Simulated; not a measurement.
# CuH₆NSi₂: one molecule under many settings, part 2 of 2

Gaussian basis; the settings change from run to run.

### Step 9. wB97X/def2-TZVPP

Options: a point charge of 1.00 e beside it.

File in.yaml:

```yaml
crystal:
  periodic: [false, false, false]
  atoms:
    - {symbol: Si, position_ang: [-0.280175, 1.309821, -0.751951]}
    - {symbol: N, position_ang: [-0.208553, -0.361170, -0.397954]}
    - {symbol: Si, position_ang: [0.370112, -1.087607, 1.037347]}
    - {symbol: Cu, position_ang: [-0.501521, -1.494037, -1.809403]}
    - {symbol: H, position_ang: [-1.476340, 1.632719, -1.585806]}
    - {symbol: H, position_ang: [-0.361555, 2.097424, 0.512978]}
    - {symbol: H, position_ang: [0.898429, 1.820830, -1.517289]}
    - {symbol: H, position_ang: [-0.403699, -2.321984, 1.365859]}
    - {symbol: H, position_ang: [1.802367, -1.511976, 0.969993]}
    - {symbol: H, position_ang: [0.244135, -0.135121, 2.179228]}
basis:
  gaussian: {orbitals: def2-TZVPP, point_charges: [{charge: 1.00, position_ang: [5.099, -0.565, -0.410]}]}
hamiltonian: {xc: {name: wB97X}}
output: {forces: true}
```

Run with:

```bash
$ dft run in.yaml --threads 4 --pin off --events-out ev --progress --plain --max-ram 10444MiB
```

The log of the run, shortened:

```text
Functional definition: wB97X
  name "wB97X"
  cite "Chai & Head-Gordon, J. Chem. Phys. 128, 084106 (2008) doi:10.1063/1.2834918"
  cite "Becke, J. Chem. Phys. 107, 8554 (1997) doi:10.1063/1.475007"
[...]
  # The coefficients of nought are those of the uniform gas.
[...]
      + exact_x_lr(omega)
[...]
      + integral(e_c_pw_opposite_spin*poly(b97_u_opposite, 1, cos1, cos2, cos3, cos4))
1640 factors; their error is unknown
324 factors; integrals over basis functions are off by at most 3.2e-5 eV
[...]
mean field -61986.44259365 eV, -2277.9597493969 hartree, gradient 6.7e-5 eV, S^2 0.000000; 0 other end points of the search recorded, 0 dependent functions left out
[...]
reference -61986.44254792 eV, -2277.9597477161 hartree; 35, 35 occupied and 228, 228 virtual orbitals, 1640 factors
Total energy: -61986.44254792 eV, -2277.9597477161 hartree
Atom 0 at    -0.280175     1.309821    -0.751951 Å, force    -0.377040     0.274928     0.071195 eV/Å
Atom 1 at    -0.208553    -0.361170    -0.397954 Å, force     0.482674    -0.178211     0.084341 eV/Å
Atom 2 at     0.370112    -1.087607     1.037347 Å, force    -0.753776     0.171664     0.086269 eV/Å
Atom 3 at    -0.501521    -1.494037    -1.809403 Å, force    -0.189636    -0.090247    -0.111317 eV/Å
Atom 4 at    -1.476340     1.632719    -1.585806 Å, force     0.169116    -0.047572     0.053773 eV/Å
Atom 5 at    -0.361555     2.097424     0.512978 Å, force     0.075674    -0.065072    -0.089731 eV/Å
Atom 6 at     0.898429     1.820830    -1.517289 Å, force     0.069368    -0.063516     0.024329 eV/Å
Atom 7 at    -0.403699    -2.321984     1.365859 Å, force     0.222313     0.076512    -0.046269 eV/Å
Atom 8 at     1.802367    -1.511976     0.969993 Å, force     0.290690    -0.000775    -0.065719 eV/Å
Atom 9 at     0.244135    -0.135121     2.179228 Å, force     0.153667    -0.087199    -0.083799 eV/Å
Dipole moment:    -0.545228    -0.602287    -0.770431 e Å
```

It took 14 s on 4 threads of Arm Neoverse V2, shared host; peak memory 1.1 GiB.

Largest force 0.778 eV/Å, dipole 5.38 D.

### Step 10. B97M-V/6-31G*

This run has unrestricted orbitals, atoms shaken by 0.03 Å, a point charge of -1.00 e beside it.

File in.yaml:

```yaml
crystal:
  periodic: [false, false, false]
  atoms:
    - {symbol: Si, position_ang: [-0.295970, 1.342168, -0.697019]}
    - {symbol: N, position_ang: [-0.255056, -0.367397, -0.367992]}
    - {symbol: Si, position_ang: [0.430223, -1.053760, 1.072368]}
    - {symbol: Cu, position_ang: [-0.490962, -1.494987, -1.841031]}
    - {symbol: H, position_ang: [-1.489241, 1.675019, -1.613724]}
    - {symbol: H, position_ang: [-0.358301, 2.034865, 0.563058]}
    - {symbol: H, position_ang: [0.911893, 1.785120, -1.517552]}
    - {symbol: H, position_ang: [-0.362085, -2.275636, 1.393793]}
    - {symbol: H, position_ang: [1.809215, -1.525352, 0.953930]}
    - {symbol: H, position_ang: [0.247670, -0.111937, 2.193550]}
basis:
  gaussian: {orbitals: "6-31G*", point_charges: [{charge: -1.00, position_ang: [5.566, 0.488, -0.043]}]}
magnetization: {spin_polarized: true, initial_magnetization: 0}
hamiltonian: {xc: {name: B97M-V}}
```

The command is unchanged.

The log of the run, shortened:

```text
Functional definition: B97M-V
  name "B97M-V"
  cite "Mardirossian & Head-Gordon, J. Chem. Phys. 142, 074111 (2015) doi:10.1063/1.4907719"
  cite "Becke, J. Chem. Phys. 107, 8554 (1997) doi:10.1063/1.475007"
  cite "Vydrov & Van Voorhis, J. Chem. Phys. 133, 244103 (2010) doi:10.1063/1.3521275"
  # Of w^i u^j: cxij and so on, Table III.
[...]
  gx(w, u) = cx00 + cx01*u + cx02*u^2 + (cx10 + cx11*u)*w
  gss(w, u) = css00 + css02*u^2 + css10*w + (css32*w^3 + css42*w^4)*u^2
  gos(w, u) = cos00 + cos01*u + cos03*u^3 + cos10*w + cos32*w^3*u^2
[...]
      + integral(e_c_pw_mod_opposite_spin*gos(b97_w_opposite, b97_u_opposite)) + vv10(b, c)
1222 factors; their error is unknown
[...]
mean field -61960.75286957 eV, -2277.0156694500 hartree, gradient 8.6e-6 eV, S^2 0.066610; 11 other end points of the search recorded, 0 dependent functions left out
reference -61960.75293992 eV, -2277.0156720353 hartree; 35, 35 occupied and 66, 66 virtual orbitals, 1222 factors
Total energy: -61960.75293992 eV, -2277.0156720353 hartree
```

Run time: 41 s. Hardware: 4 threads of Arm Neoverse V2, shared host; peak memory 0.5 GiB.

⟨S²⟩ 0.067.

### Step 11. The runs in one table

```tsv
level	charge	multiplicity	geometry	functions	energy (eV)	time
wB97X-V/cc-pVTZ-DK	0	1	shaken, point charge	250	-62394.522	13 s
PBE/def2-TZVPD	0	1	relaxed	225	-62311.466	4.4 s
MP2/def2-TZVPD	0	1	shaken	225	-61927.836	13 s
LC-wPBE/def2-SVPD	0	1	relaxed	150	-61960.257	2.2 s
PBE0-DH/def2-TZVPD	0	3	relaxed	225	-61965.524	71 s
r2SCAN/def2-TZVP	1	2	relaxed	186	-61974.830	17 s
r2SCANh/def2-SVPD	0	1	shaken	150	-61966.958	5.5 s
wB97X/def2-TZVPP	0	1	relaxed, point charge	263	-61986.443	14 s
B97M-V/6-31G*	0	1	shaken, point charge	101	-61960.753	41 s
```

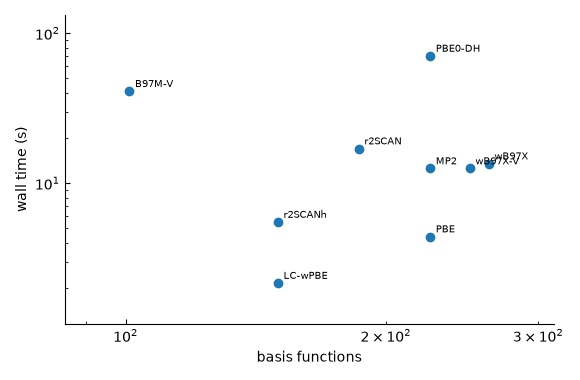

Wall time against the number of basis functions (shared host).

### Step 12. Summary of results

The summary covers parts 1 to 2.

```
                                         quantity                     value
                                             runs                         9
                                         quickest  LC-wPBE/def2-SVPD, 2.2 s
                                          slowest  PBE0-DH/def2-TZVPD, 71 s
spread of total energies, same state and geometry                  351.2 eV
                  dipole, same state and geometry            3.67 to 5.45 D
```

What this shows: PBE0-DH/def2-TZVPD took 33 times as long as LC-wPBE/def2-SVPD. The jobs differ in tasks and options as well as level. Total energies at one charge and spin differ by 351 eV between levels, so only differences within one level mean anything. Some of these runs are scalar-relativistic and others not, which shifts the totals of all-electron atoms past neon by several eV an atom and more; core potentials, where a basis has them, take the core out of the total altogether. At the PBE0-D4/def2-TZVP geometry and in the same state, the sound runs without point charges leave forces up to 0.81 eV/Å (PBE/def2-TZVPD), against 13.4 eV/Å where the atoms were moved.
